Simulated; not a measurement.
# Optical spectrum of KTaO3, level by level, part 2 of 2

How far do the settings move the optical read-outs of KTaO3?

DFT, PBE, plane-wave PAW, default files, scalar-relativistic, independent-particle optical response without local fields.

So far. Step 4 (Hybrid HSE06): Against “base functional on a coarse mesh, 5×5×5”: ε∞ goes from 5.44 to 4.07, the least direct gap goes from 2.82 to 4.22 eV and the centre of weight of the strongest loss peak goes from 6.73 to 8.39 eV, at 93 times that run's time. Step 5 (Functional LDA): ε∞ goes from 5.46 to 5.69, the least direct gap goes from 2.83 to 2.69 eV, the onset goes from 2.83 to 2.69 eV and the main peak goes from 6.10 to 6.02 eV, at about the same cost.

In doubt: masses and optical values from hybrid runs of this build are listed as unsure, which bears on optical spectra.

**6. Functional r2SCAN (continued)**

Level of this step: DFT, r2SCAN, plane-wave PAW, default files, scalar-relativistic, independent-particle optical response without local fields.

The runs together. Im ε against photon energy; read off at these points:

| photon energy (eV) | base run | functional r2SCAN |
| --- | --- | --- |
| 2.0 | 0 | 0 |
| 3.0 | 1.19 | 1.2e-5 |
| 4.0 | 4.86 | 4.21 |
| 5.0 | 5.47 | 4.64 |
| 6.0 | 6.57 | 5.11 |
| 6.6 | 1.16 | 6.28 |
| 7.0 | 0.254 | 1.29 |
| 8.0 | 2.33 | 1.13 |
| 9.0 | 3.70 | 2.30 |
| 9.4 | 5.83 | 2.83 |
| 10.0 | 5.13 | 5.04 |
| 11.0 | 2.59 | 3.83 |
| 12.0 | 2.15 | 2.13 |
| 13.0 | 2.18 | 2.23 |
| 13.3 | 2.57 | 1.86 |
| 14.0 | 1.82 | 2.27 |
| 15.0 | 1.13 | 1.39 |
| 16.0 | 1.13 | 1.03 |
| 16.6 | 1.72 | 1.00 |
| 17.0 | 1.32 | 1.06 |
| 18.0 | 1.16 | 1.26 |
| 19.0 | 1.13 | 1.14 |
| 20.0 | 2.17 | 1.16 |

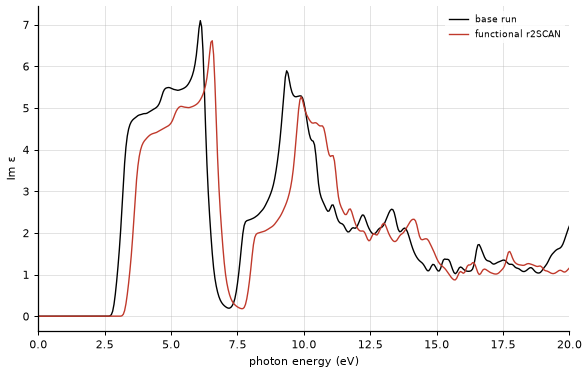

Im ε, plotted against photon energy.

ε∞ goes from 5.46 to 4.90, the least direct gap goes from 2.83 to 3.27 eV, the onset goes from 2.83 to 3.27 eV and the main peak goes from 6.10 to 6.53 eV, at 1.4 times the base run's time.

**7. Static response with local fields, r2SCAN**

A static field by perturbation theory: the induced potential is included, and the Born charges come with it.

This step: DFT, r2SCAN, plane-wave PAW, default files, scalar-relativistic, static field response by perturbation theory with local fields.

File input.yaml:

```yaml
crystal:
  lattice:
    - [3.9883, 0.0, 0.0]
    - [0.0, 3.9883, 0.0]
    - [0.0, 0.0, 3.9883]
  atoms:
    - { symbol: Ta, position: [0.0, 0.0, 0.0] }
    - { symbol: K, position: [0.5, 0.5, 0.5] }
    - { symbol: O, position: [0.0, 0.0, 0.5] }
    - { symbol: O, position: [0.0, 0.5, 0.0] }
    - { symbol: O, position: [0.5, 0.0, 0.0] }
kpoints:
  mp_grid: { grid: [6, 6, 6] }
scf:
  occupations: { method: fixed }
hamiltonian:
  xc: r2scan
  pseudopotentials: { kind: paw }
dielectric: {}
```

The run is started by

```sh
$ dft run input.yaml --threads 4 --pin off --max-ram 8192MiB --backend cpu --events-out ev --progress --plain --runs-dir out
```

Numbers of over 12 decimals in the logs are rounded to 6 here.

What it wrote:

```text
[...]
Crystal: 5 atoms, lattice volume = 63.440 Å³
Basis set: ecut = 500 eV, 1575 PW (Γ), exchange–correlation on 120×120×120 points (64 copies of the dense FFT grid, shifted against one another)
Bands: 25, of which v1, the nominal top of the filled ones, is band 20 counted from 1 (19 counted from 0)
[...]
k-points: 40 of 216 (irreducible under 8 space group operations, time reversal used)
[...]
SCF 1 converged in 9 iterations: F = -13199.385813 eV  dr2 = 2.85e-12
[...]
DFPT response loops at Γ: preconditioner auto → none (the input reference at scf.mixing.eps_inf says where Resta's filter doesn't serve); β = 0.50; Broyden in place of MSR1
[...]
Bands: 21, of which v1, the nominal top of the filled ones, is band 20 counted from 1 (19 counted from 0)
k-points: 20 of 512
[...]
SCF 1 converged in 4 iterations: F = -13199.374378 eV  dr2 = 3.13e-9
[...]
SCF converged after 9 iterations
Free energy (F): -13199.385813 eV
[...]
Fermi energy:    8.399204 eV
[...]
ε∞ (high-frequency dielectric tensor):
[...]
solved inside a basis spanned on kpoints, on 8×8×8 k-points, its susceptibility summed on 10×10×10: ε∞ is read to err by 1.5e-2, Z* by 3.4e-2 e (field_mesh: kpoints solves on kpoints); Z* is corrected for what the basis lacks
```

Wall time 19 s (4 threads of Intel Xeon Platinum 8488C (Sapphire Rapids), shared host); peak memory 0.96 GiB.

This step gave:

```
electronic dielectric constant ε∞, mean over x, y and z (by symmetry where fewer were run) : 4.909
```

ε∞ with local fields:

```
4.91 0.00 0.00
0.00 4.91 0.00
0.00 0.00 4.91
```

Diagonal elements. Born, by row:

| atom | Z*xx (e) | Z*yy (e) | Z*zz (e) |
| --- | --- | --- | --- |
| Ta1 | 8.551 | 8.551 | 8.551 |
| K2 | 1.134 | 1.134 | 1.134 |
| O3 | -1.651 | -1.651 | -6.383 |
| O4 | -1.651 | -6.383 | -1.651 |
| O5 | -6.383 | -1.651 | -1.651 |

The ε∞ with local fields is isotropic, 4.91.

**8. The ladder**

Missteps, static runs and runs along another axis are left out of this table.

Times are for 4 threads of Intel Xeon Platinum 8488C (Sapphire Rapids), shared host. The series side by side:

| no. | run | electronic dielectric constant ε∞, mean over x, y and z (by symmetry where fewer were run) | least direct gap on the mesh (eV) | centre of weight of the strongest loss peak in the window (eV) | time | memory (GiB) |
| --- | --- | --- | --- | --- | --- | --- |
| 1 | spectrum | 5.461 | 2.832 | 6.725 | 6.5 s | 0.78 |
| 2 | base functional on a coarse mesh, 5×5×5 (k not converged) | 5.442 | 2.816 | 6.734 | 1.5 s | 0.37 |
| 3 | hybrid HSE06 (k not converged) | 4.067 | 4.223 | 8.392 | 2.3 min | 1.2 |
| 4 | functional LDA | 5.691 | 2.688 | 6.656 | 6.4 s | 0.79 |
| 5 | functional r2SCAN | 4.898 | 3.268 | 7.145 | 9.1 s | 0.92 |

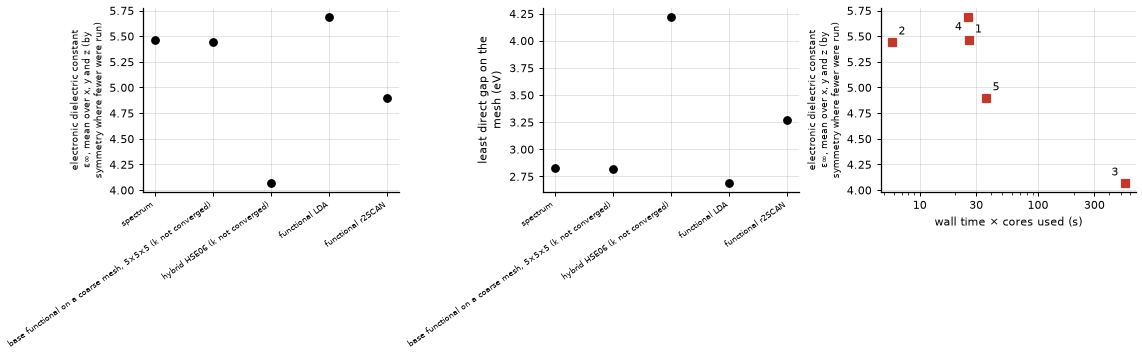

The series as plots; the last panel sets the first result against cost, with the runs numbered as in the table.

**9. Outcome**

| Item | Value |
| --- | --- |
| electronic dielectric constant ε∞, mean over x, y and z (by symmetry where fewer were run) (independent particles) | 5.46 |
| absorption onset, first axis (α over 10⁴ cm⁻¹, or the direct gap if that lies higher) | 2.83 eV |
| main peak of Im epsilon, first axis | 6.10 eV |
| centre of weight of the strongest loss peak in the window, first axis | 6.72 eV |
| photocurrent from vertical transitions in a film 500 nm thick on a perfect mirror (two passes), AM1.5G, no front reflection, all carriers collected | 2.77 mA/cm² |
| electronic dielectric constant ε∞, mean over x, y and z (by symmetry where fewer were run) (static response with local fields, r2SCAN) | 4.91 |

**Reading.** ε∞ moves most in “hybrid HSE06, against base functional on a coarse mesh, 5×5×5” (-25 %), “functional r2SCAN” (-10 %) and “functional LDA” (+4 %). Absorption passes 10⁴ cm⁻¹ from the direct gap on, 2.83 eV, inside the visible range. Across the runs of step 8 the electronic dielectric constant ε∞, mean over x, y and z (by symmetry where fewer were run) runs from 4.07 (hybrid HSE06 (k not converged)) to 5.69 (functional LDA), while the wall time spans a factor of 93. In the base spectrum excitons and phonon-assisted transitions are missing, and so are local fields; PBE gaps are as a rule too small, which pulls the onset down and ε∞ up. In the base run ε includes the program's bounded estimate of what the bands above those summed add. Spin-orbit coupling is left out although heavy atoms are present.

[Logs are printed without paths, hosts, clocks, repeated set-up lines and the standing remarks that a program may print on its own settings, such as how far it seeks lower states.]

[Hosts, paths, dates, database ids (printed as entryN), source tags and the programs' standing remarks are cut or masked in the printed files.]
